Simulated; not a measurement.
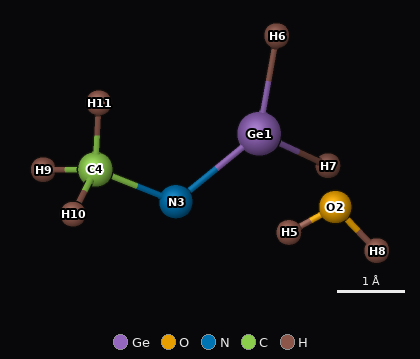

*The starting structure (ball-and-stick view, seen at a tilt; atoms are numbered from 1 in the order of the input). Sticks mark near contacts.*

Bond lengths as drawn: C–H 1.09 to 1.10 Å, C–N 1.44 Å, Ge–H 1.55 to 1.56 Å, Ge–N 1.70 Å and H–O 0.80 to 0.97 Å.

**Geometry relaxation of CH$_{7}$GeNO**

CH$_{7}$GeNO, computed with RKS PBE0-D4/def2-TZVP.

The geometry is a transition state displaced along its imaginary mode. The reaction was set up to form O2–H5 and to break Ge1–O2 and N3–H5 (atoms counted from 1 in the order of the input); sticks are drawn by distance alone. Figures and captions count atoms from 1; the log counts them from 0 in places.

### The input
```yaml
crystal:
  periodic: [false, false, false]
  atoms:
    - {symbol: Ge, position_ang: [-0.089173, 1.117387, 0.495833]}
    - {symbol: O, position_ang: [2.028485, 0.319093, 0.250885]}
    - {symbol: N, position_ang: [-0.430457, -0.063229, -0.681492]}
    - {symbol: C, position_ang: [-1.290324, -1.190727, -0.434237]}
    - {symbol: H, position_ang: [1.646265, -0.122399, -0.298153]}
    - {symbol: H, position_ang: [-0.277832, 1.044842, 2.037215]}
    - {symbol: H, position_ang: [0.406211, 2.536677, 0.076621]}
    - {symbol: H, position_ang: [2.612052, 0.902120, -0.261294]}
    - {symbol: H, position_ang: [-2.271885, -0.987077, -0.871436]}
    - {symbol: H, position_ang: [-0.903195, -2.092485, -0.938475]}
    - {symbol: H, position_ang: [-1.430047, -1.464002, 0.624434]}
basis:
  gaussian: {orbitals: def2-TZVP}
hamiltonian: {xc: pbe0, dispersion: d4}
relax: {f_tol: 0.005, max_steps: 200}
```

Machine: 8 threads of Arm Neoverse V1, 23 GiB of memory available, shared host.

Launched with:
```bash
dft run in.yaml --threads 8 --pin off --events-out ev --progress --plain --max-ram 19148MiB
```

### The program's output
```
Functional definition: PBE0
  name "PBE0"
  cite "Adamo & Barone, J. Chem. Phys. 110, 6158 (1999) doi:10.1063/1.478522"
  cite "Perdew, Burke & Ernzerhof, Phys. Rev. Lett. 77, 3865 (1996) doi:10.1103/PhysRevLett.77.3865"
  parent pbe
  parameter a = 0.25
  parameter kappa = 0.804
  parameter beta = 0.06672455060314922
  exchange = (1 - a)*pbe_x(kappa = kappa, mu = beta*pi^2/3) + a*exact_x
  correlation = pbe_c(beta = beta)
1195 factors; their error is unknown
mean field evaluation 1: about -61178.4447 eV, gradient 8.6e1 eV
mean field evaluation 2: about -61098.2009 eV, gradient 1.8e2 eV
mean field evaluation 4: about -61192.1643 eV, gradient 1.7e1 eV
mean field evaluation 8: about -61192.6331 eV, gradient 1.0e-1 eV
mean field evaluation 16: about -61192.8992 eV, gradient 5.1e-4 eV
mean field -61192.89921201 eV, -2248.7975680047 hartree, gradient 2.6e-5 eV, S^2 0.000000; 0 other end points of the search recorded, 0 dependent functions left out
the calculation of the forces begins
reference -61192.89924369 eV, -2248.7975691686 hartree; 30, 30 occupied and 153, 153 virtual orbitals, 1195 factors
relax step   1: F+E_penalty+E_count = -61193.06527052 eV  Δ(F+E_penalty+E_count) = +0.000e0 eV  max|allowed force component| = 1.042e1 eV/Å  Δτ_max = 0.0000 Å  (30 SCF iters, accepted)
these checks for a lower state are left out or cut short: starts, cluster_reference, orbital_swaps, neighbouring_geometries, increment
1195 factors; their error is unknown
mean field -61194.08275162 eV, -2248.8410622832 hartree, gradient 1.2e-5 eV, S^2 0.000000; 0 other end points of the search recorded, 0 dependent functions left out
[... from here on the field's lines of each further geometry are left out, up to the last ...]
relax step   2: F+E_penalty+E_count = -61194.24663411 eV  Δ(F+E_penalty+E_count) = -1.181e0 eV  max|allowed force component| = 5.412e-1 eV/Å  Δτ_max = 0.1998 Å  (39 SCF iters, accepted)
relax step   3: F+E_penalty+E_count = -61194.24882403 eV  Δ(F+E_penalty+E_count) = -2.190e-3 eV  max|allowed force component| = 6.064e-1 eV/Å  Δτ_max = 0.1431 Å  (33 SCF iters, accepted)
relax step   4: F+E_penalty+E_count = -61194.27528181 eV  Δ(F+E_penalty+E_count) = -2.646e-2 eV  max|allowed force component| = 3.210e-1 eV/Å  Δτ_max = 0.0739 Å  (33 SCF iters, accepted)
relax step   5: F+E_penalty+E_count = -61194.27997513 eV  Δ(F+E_penalty+E_count) = -4.693e-3 eV  max|allowed force component| = 1.381e-1 eV/Å  Δτ_max = 0.1248 Å  (33 SCF iters, accepted)
relax step   6: F+E_penalty+E_count = -61194.28217751 eV  Δ(F+E_penalty+E_count) = -2.202e-3 eV  max|allowed force component| = 2.344e-1 eV/Å  Δτ_max = 0.0814 Å  (33 SCF iters, accepted)
relax step   7: F+E_penalty+E_count = -61194.28362062 eV  Δ(F+E_penalty+E_count) = -1.443e-3 eV  max|allowed force component| = 1.040e-1 eV/Å  Δτ_max = 0.0413 Å  (33 SCF iters, accepted)
relax step   8: F+E_penalty+E_count = -61194.28444187 eV  Δ(F+E_penalty+E_count) = -8.213e-4 eV  max|allowed force component| = 3.636e-2 eV/Å  Δτ_max = 0.0299 Å  (33 SCF iters, accepted)
relax step   9: F+E_penalty+E_count = -61194.28471985 eV  Δ(F+E_penalty+E_count) = -2.780e-4 eV  max|allowed force component| = 4.354e-2 eV/Å  Δτ_max = 0.0138 Å  (34 SCF iters, accepted)
relax step  10: F+E_penalty+E_count = -61194.28486478 eV  Δ(F+E_penalty+E_count) = -1.449e-4 eV  max|allowed force component| = 3.715e-2 eV/Å  Δτ_max = 0.0166 Å  (34 SCF iters, accepted)
relax step  11: F+E_penalty+E_count = -61194.28491560 eV  Δ(F+E_penalty+E_count) = -5.082e-5 eV  max|allowed force component| = 1.955e-2 eV/Å  Δτ_max = 0.0096 Å  (34 SCF iters, accepted)
relax step  12: F+E_penalty+E_count = -61194.28494795 eV  Δ(F+E_penalty+E_count) = -3.235e-5 eV  max|allowed force component| = 7.343e-3 eV/Å  Δτ_max = 0.0033 Å  (35 SCF iters, accepted)
the calculation of the forces begins
reference -61194.12027912 eV, -2248.8424413930 hartree; 30, 30 occupied and 153, 153 virtual orbitals, 1195 factors
relax step  13: F+E_penalty+E_count = -61194.28495680 eV  Δ(F+E_penalty+E_count) = -8.852e-6 eV  max|allowed force component| = 3.562e-3 eV/Å  Δτ_max = 0.0026 Å  (35 SCF iters, accepted)
1195 factors; their error is unknown
mean field evaluation 128: about -61194.1202 eV, gradient 1.4e-4 eV
```

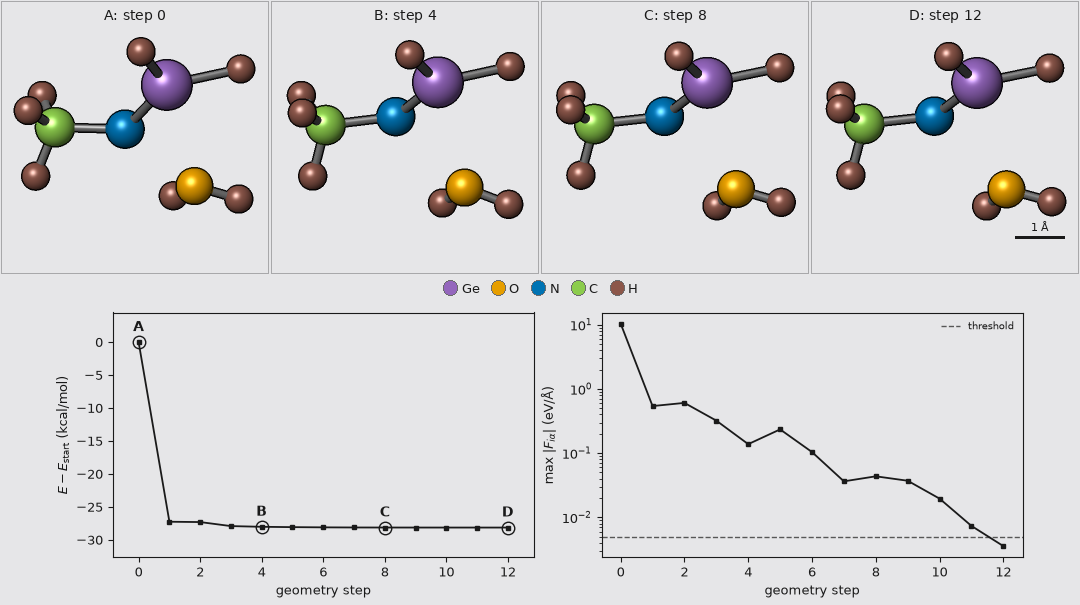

*Frames of the relaxation (ball-and-stick view, seen at a tilt) above the curves, on which the letters mark them (the first geometry is step 0 here and step 1 in the log).*

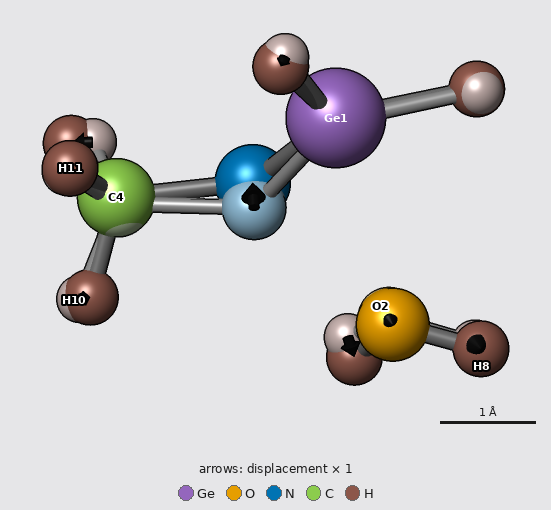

*Start (faint) and end (solid) with the displacements as black arrows, at true length (ball-and-stick view, seen at a tilt). The two geometries are laid on each other by the best rigid fit.*

The atom that moves furthest after the best rigid fit is N3 (0.34 Å). Largest moves by element: N 0.34 Å, H 0.29 Å, O 0.13 Å, Ge 0.07 Å, C 0.07 Å. Among the contacts that change: O2–H5 0.802 → 0.969 Å, Ge1–H7 1.561 → 1.530 Å, Ge1–H6 1.555 → 1.544 Å, O2–H8 0.971 → 0.963 Å. Among the angles that change: H6–Ge1–H7 110.3° → 114.6°, N3–Ge1–H7 120.6° → 117.9°, N3–Ge1–H6 129.0° → 126.9°. After 12 geometry steps the energy has fallen by 28.1 kcal/mol. Largest force component: 10 eV/Å at the start, 0.0036 eV/Å at the end. (Atoms are counted from 1 in the order of the input.)

```
mean field -61194.12024730 eV, -2248.8424402240 hartree, gradient 1.2e-5 eV, S^2 0.000000; 1 other end points of the search recorded, 0 dependent functions left out
the calculation of the forces begins
reference -61194.12027912 eV, -2248.8424413930 hartree; 30, 30 occupied and 153, 153 virtual orbitals, 1195 factors
Total energy: -61194.28498862 eV, -2248.8484943555 hartree
Atom 0 at    -0.142238     1.148191     0.450943 Å, force    -0.000102    -0.000355     0.003562 eV/Å
Atom 1 at     2.142493     0.308902     0.303727 Å, force    -0.001925    -0.001229     0.001369 eV/Å
Atom 2 at    -0.718063     0.088915    -0.758648 Å, force    -0.000838    -0.001240    -0.002714 eV/Å
Atom 3 at    -1.357353    -1.163242    -0.421539 Å, force    -0.000783    -0.000816    -0.000711 eV/Å
Atom 4 at     1.803123    -0.190183    -0.454234 Å, force     0.000913    -0.000055    -0.000563 eV/Å
Atom 5 at    -0.247791     0.955504     1.979254 Å, force     0.000021     0.000243    -0.000043 eV/Å
Atom 6 at     0.348359     2.530542     0.016297 Å, force     0.000466     0.002114    -0.000711 eV/Å
Atom 7 at     2.810699     0.907400    -0.046935 Å, force     0.001184     0.000723    -0.001352 eV/Å
Atom 8 at    -2.382996    -1.179553    -0.812159 Å, force     0.000745     0.000720     0.000239 eV/Å
Atom 9 at    -0.836927    -1.999206    -0.907900 Å, force     0.000522     0.000230     0.000516 eV/Å
Atom 10 at    -1.419207    -1.407069     0.651096 Å, force    -0.000203    -0.000334     0.000409 eV/Å
Dipole moment:     0.528712     0.203395     0.157466 e Å
```

### Trajectory as extended XYZ (Å, eV, eV/Å), 13 frames, from step=1 to step=13
```
11
Properties=species:S:1:pos:R:3:forces:R:3 step=1 energy=-61193.06527
Ge   -0.0892    1.1174    0.4958    0.1392   0.7058   0.3449
O     2.0285    0.3191    0.2509    8.1005   8.9217  10.0291
N    -0.4305   -0.0632   -0.6815   -0.3376  -0.0788  -0.3325
C    -1.2903   -1.1907   -0.4342    0.0406  -0.1411  -0.0576
H     1.6463   -0.1224   -0.2982   -7.4048  -8.8475 -10.4183
H    -0.2778    1.0448    2.0372   -0.0728  -0.0587  -0.1176
H     0.4062    2.5367    0.0766   -0.1056  -0.3676   0.0331
H     2.6121    0.9021   -0.2613   -0.0435  -0.1074   0.4595
H    -2.2719   -0.9871   -0.8714   -0.2113  -0.2300   0.0522
H    -0.9032   -2.0925   -0.9385   -0.0140   0.1982   0.0391
H    -1.4300   -1.4640    0.6244   -0.0907   0.0054  -0.0319
11
Properties=species:S:1:pos:R:3:forces:R:3 step=2 energy=-61194.24663
Ge   -0.0696    1.1089    0.4640   -0.3377   0.1013  -0.1278
O     2.1496    0.3967    0.3230    0.3981   0.3744   0.3909
N    -0.5909   -0.0037   -0.7399    0.0724   0.1893   0.1988
C    -1.3627   -1.1916   -0.4360    0.0685  -0.1080   0.0603
H     1.7557   -0.1758   -0.3379   -0.2264  -0.5208  -0.5412
H    -0.3155    1.0211    1.9917    0.0781  -0.0654  -0.0441
H     0.4134    2.5046    0.0294   -0.0471  -0.1315  -0.0219
H     2.7675    0.9672   -0.1539   -0.1072  -0.0260   0.1152
H    -2.4089   -1.0797   -0.7766    0.2604  -0.0152   0.0915
H    -0.9467   -2.0477   -0.9914   -0.0990   0.0961   0.0501
H    -1.3918   -1.4998    0.6276   -0.0599   0.1059  -0.1717
11
Properties=species:S:1:pos:R:3:forces:R:3 step=3 energy=-61194.24882
Ge   -0.1145    1.1521    0.4638   -0.0048  -0.3386  -0.1365
O     2.0867    0.3086    0.3007    0.3641   0.1470  -0.6064
N    -0.5833    0.0239   -0.7408   -0.1720   0.0869   0.0559
C    -1.3283   -1.1762   -0.4239   -0.0635   0.0530   0.0253
H     1.7829   -0.2304   -0.4673    0.0541   0.4605   0.5479
H    -0.2978    1.0112    1.9956    0.0138   0.0238  -0.0594
H     0.3737    2.5325    0.0157    0.0397   0.0055   0.0081
H     2.7257    0.9558   -0.0537   -0.3394  -0.4558   0.1899
H    -2.3707   -1.0840   -0.7683    0.1056  -0.0504   0.0240
H    -0.9038   -2.0336   -0.9648   -0.0118   0.0419   0.0276
H    -1.3705   -1.4596    0.6429    0.0143   0.0261  -0.0763
11
Properties=species:S:1:pos:R:3:forces:R:3 step=4 energy=-61194.27528
Ge   -0.1038    1.1362    0.4508   -0.1120  -0.0820  -0.0547
O     2.1152    0.3351    0.3247    0.1553   0.0564  -0.3210
N    -0.6207    0.0316   -0.7551    0.0152   0.1133   0.0830
C    -1.3417   -1.1796   -0.4289   -0.0135  -0.0064   0.0363
H     1.7494   -0.1882   -0.4166    0.1029   0.1438   0.1969
H    -0.2878    1.0017    1.9817    0.0243  -0.0078  -0.0404
H     0.3901    2.5171    0.0062   -0.0065  -0.0186  -0.0070
H     2.7615    0.9452   -0.0655   -0.2198  -0.2259   0.1302
H    -2.3901   -1.1035   -0.7534    0.0707  -0.0146   0.0087
H    -0.9140   -2.0278   -0.9804   -0.0131   0.0195   0.0206
H    -1.3579   -1.4676    0.6364   -0.0034   0.0224  -0.0526
11
Properties=species:S:1:pos:R:3:forces:R:3 step=5 energy=-61194.27997
Ge   -0.1439    1.1703    0.4521   -0.0172   0.1063  -0.0115
O     2.0902    0.3020    0.3145    0.1191  -0.0258  -0.1240
N    -0.6928    0.1035   -0.7643   -0.0403  -0.0877   0.0090
C    -1.3183   -1.1579   -0.4277    0.0021   0.0090  -0.0389
H     1.7109   -0.2224   -0.4121    0.0583   0.0958   0.0651
H    -0.2663    0.9943    1.9815    0.0080  -0.0230  -0.0053
H     0.3244    2.5598    0.0141    0.0164  -0.0020   0.0097
H     2.8035    0.8279   -0.0716   -0.1381  -0.0680   0.0640
H    -2.3631   -1.1711   -0.7656    0.0142   0.0124  -0.0038
H    -0.8202   -1.9792   -0.9607   -0.0091   0.0017   0.0122
H    -1.3243   -1.4271    0.6397   -0.0134  -0.0186   0.0234
11
Properties=species:S:1:pos:R:3:forces:R:3 step=6 energy=-61194.28218
Ge   -0.1415    1.1596    0.4468   -0.0018   0.0482   0.0349
O     2.1041    0.2905    0.3115    0.1180   0.0631  -0.2344
N    -0.6893    0.0858   -0.7642   -0.0495  -0.0478  -0.0016
C    -1.3340   -1.1648   -0.4227    0.0346   0.0031  -0.0305
H     1.7319   -0.1647   -0.4655    0.0751   0.0532   0.1363
H    -0.2554    0.9823    1.9770   -0.0106  -0.0051  -0.0121
H     0.3395    2.5443    0.0057    0.0098  -0.0086   0.0038
H     2.8156    0.8564   -0.0210   -0.1723  -0.1267   0.0826
H    -2.3744   -1.1676   -0.7732    0.0075   0.0159  -0.0065
H    -0.8401   -1.9976   -0.9417   -0.0047   0.0129   0.0134
H    -1.3563   -1.4241    0.6472   -0.0059  -0.0083   0.0141
11
Properties=species:S:1:pos:R:3:forces:R:3 step=7 energy=-61194.28362
Ge   -0.1467    1.1589    0.4454   -0.0157   0.0192  -0.0070
O     2.1096    0.2931    0.3031    0.0592   0.0069  -0.1040
N    -0.7175    0.0951   -0.7638   -0.0085  -0.0385   0.0125
C    -1.3433   -1.1641   -0.4203    0.0053   0.0237  -0.0209
H     1.7697   -0.1669   -0.4820    0.0308   0.0325   0.0771
H    -0.2584    0.9769    1.9747    0.0064  -0.0071  -0.0015
H     0.3436    2.5402    0.0051   -0.0055  -0.0025   0.0045
H     2.8274    0.8609   -0.0029   -0.0750  -0.0463   0.0266
H    -2.3822   -1.1817   -0.7752    0.0109   0.0081  -0.0020
H    -0.8358   -1.9915   -0.9345   -0.0018   0.0074   0.0064
H    -1.3664   -1.4208    0.6504   -0.0060  -0.0034   0.0082
11
Properties=species:S:1:pos:R:3:forces:R:3 step=8 energy=-61194.28444
Ge   -0.1448    1.1541    0.4481   -0.0100  -0.0146  -0.0364
O     2.1233    0.3048    0.3019    0.0162  -0.0132  -0.0117
N    -0.7101    0.0863   -0.7611   -0.0055   0.0147   0.0291
C    -1.3503   -1.1655   -0.4210    0.0125   0.0124   0.0076
H     1.7887   -0.1781   -0.4696    0.0049   0.0172   0.0228
H    -0.2579    0.9704    1.9769    0.0032  -0.0035   0.0017
H     0.3462    2.5362    0.0099   -0.0061  -0.0101   0.0030
H     2.8220    0.8842   -0.0208   -0.0133  -0.0041  -0.0037
H    -2.3850   -1.1738   -0.7873    0.0019   0.0015  -0.0027
H    -0.8444   -1.9979   -0.9276    0.0000  -0.0072  -0.0016
H    -1.3875   -1.4205    0.6505   -0.0039   0.0068  -0.0082
11
Properties=species:S:1:pos:R:3:forces:R:3 step=9 energy=-61194.28472
Ge   -0.1462    1.1525    0.4484   -0.0006  -0.0076  -0.0236
O     2.1334    0.3064    0.3020   -0.0079  -0.0071   0.0435
N    -0.7143    0.0872   -0.7608   -0.0075   0.0163   0.0210
C    -1.3540   -1.1644   -0.4210    0.0140  -0.0037   0.0006
H     1.7965   -0.1818   -0.4636   -0.0031  -0.0046  -0.0209
H    -0.2526    0.9633    1.9770   -0.0012  -0.0014   0.0025
H     0.3417    2.5360    0.0119   -0.0009  -0.0101   0.0020
H     2.8235    0.8904   -0.0288    0.0108   0.0131  -0.0201
H    -2.3855   -1.1761   -0.7965    0.0050   0.0008  -0.0007
H    -0.8420   -1.9983   -0.9198   -0.0057  -0.0014   0.0017
H    -1.4002   -1.4151    0.6511   -0.0029   0.0057  -0.0061
11
Properties=species:S:1:pos:R:3:forces:R:3 step=10 energy=-61194.28487
Ge   -0.1448    1.1495    0.4491    0.0042  -0.0013  -0.0084
O     2.1413    0.3101    0.3037   -0.0040   0.0023   0.0371
N    -0.7163    0.0867   -0.7599    0.0020   0.0130   0.0087
C    -1.3570   -1.1643   -0.4215    0.0028  -0.0065   0.0018
H     1.8018   -0.1863   -0.4554    0.0051  -0.0020  -0.0228
H    -0.2511    0.9583    1.9775   -0.0010   0.0001   0.0017
H     0.3463    2.5317    0.0134   -0.0031  -0.0038   0.0007
H     2.8187    0.9025   -0.0392   -0.0040  -0.0029  -0.0151
H    -2.3861   -1.1759   -0.8029    0.0018  -0.0025  -0.0009
H    -0.8428   -1.9996   -0.9157   -0.0035   0.0001   0.0018
H    -1.4099   -1.4125    0.6509   -0.0003   0.0036  -0.0046
11
Properties=species:S:1:pos:R:3:forces:R:3 step=11 energy=-61194.28492
Ge   -0.1441    1.1493    0.4504    0.0076  -0.0019   0.0064
O     2.1431    0.3072    0.3036    0.0086   0.0196   0.0192
N    -0.7171    0.0886   -0.7590   -0.0044  -0.0014  -0.0071
C    -1.3565   -1.1632   -0.4214   -0.0034  -0.0053  -0.0040
H     1.8033   -0.1912   -0.4542    0.0031   0.0023  -0.0140
H    -0.2494    0.9562    1.9786   -0.0007   0.0016   0.0002
H     0.3460    2.5316    0.0152    0.0025   0.0024   0.0001
H     2.8121    0.9066   -0.0449   -0.0140  -0.0179  -0.0045
H    -2.3835   -1.1776   -0.8086    0.0014  -0.0021   0.0000
H    -0.8386   -1.9990   -0.9109   -0.0015   0.0036   0.0032
H    -1.4152   -1.4084    0.6511    0.0007  -0.0008   0.0006
11
Properties=species:S:1:pos:R:3:forces:R:3 step=12 energy=-61194.28495
Ge   -0.1426    1.1484    0.4507    0.0009   0.0030   0.0071
O     2.1431    0.3089    0.3043    0.0008   0.0043   0.0073
N    -0.7184    0.0893   -0.7588   -0.0003  -0.0044  -0.0061
C    -1.3570   -1.1631   -0.4217   -0.0029  -0.0024  -0.0022
H     1.8027   -0.1917   -0.4522    0.0041   0.0017  -0.0057
H    -0.2486    0.9557    1.9789    0.0008   0.0001   0.0000
H     0.3479    2.5307    0.0159    0.0011   0.0036  -0.0007
H     2.8108    0.9074   -0.0478   -0.0055  -0.0064  -0.0026
H    -2.3833   -1.1791   -0.8106    0.0010   0.0003   0.0003
H    -0.8374   -1.9987   -0.9097    0.0002   0.0013   0.0015
H    -1.4170   -1.4077    0.6509   -0.0003  -0.0010   0.0010
11
Properties=species:S:1:pos:R:3:forces:R:3 step=13 energy=-61194.28496
Ge   -0.1422    1.1482    0.4509   -0.0001  -0.0004   0.0036
O     2.1425    0.3089    0.3037   -0.0019  -0.0012   0.0014
N    -0.7181    0.0889   -0.7586   -0.0008  -0.0012  -0.0027
C    -1.3574   -1.1632   -0.4215   -0.0008  -0.0008  -0.0007
H     1.8031   -0.1902   -0.4542    0.0009  -0.0001  -0.0006
H    -0.2478    0.9555    1.9793    0.0000   0.0002   0.0000
H     0.3484    2.5305    0.0163    0.0005   0.0021  -0.0007
H     2.8107    0.9074   -0.0469    0.0012   0.0007  -0.0014
H    -2.3830   -1.1796   -0.8122    0.0007   0.0007   0.0002
H    -0.8369   -1.9992   -0.9079    0.0005   0.0002   0.0005
H    -1.4192   -1.4071    0.6511   -0.0002  -0.0003   0.0004
```

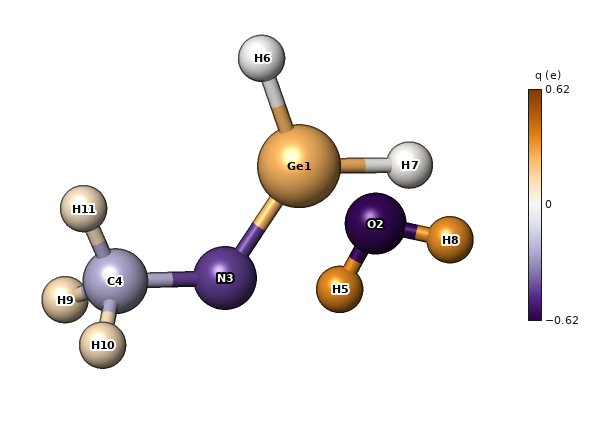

*Mulliken charges, as the colour of each atom (ball-and-stick view, seen at a tilt; atoms are numbered from 1 in the order of the input; Mulliken charges depend strongly on the basis).*

By element: Ge +0.25, O −0.59, N −0.45, C −0.23 and H 0.00 to +0.35 e.

### Key numbers

```csv
quantity,value
outcome,converged
total energy,−61194.2850 eV
mean-field energy,−61194.1203 eV
dispersion energy,−0.1647 eV
SCF solution under orbital rotations,stable
largest force (length of the vector) at the end,0.004 eV/Å
dipole moment,2.82 D
wall time,26 s (CPU time 3 min)
peak memory,0.47 GiB
```
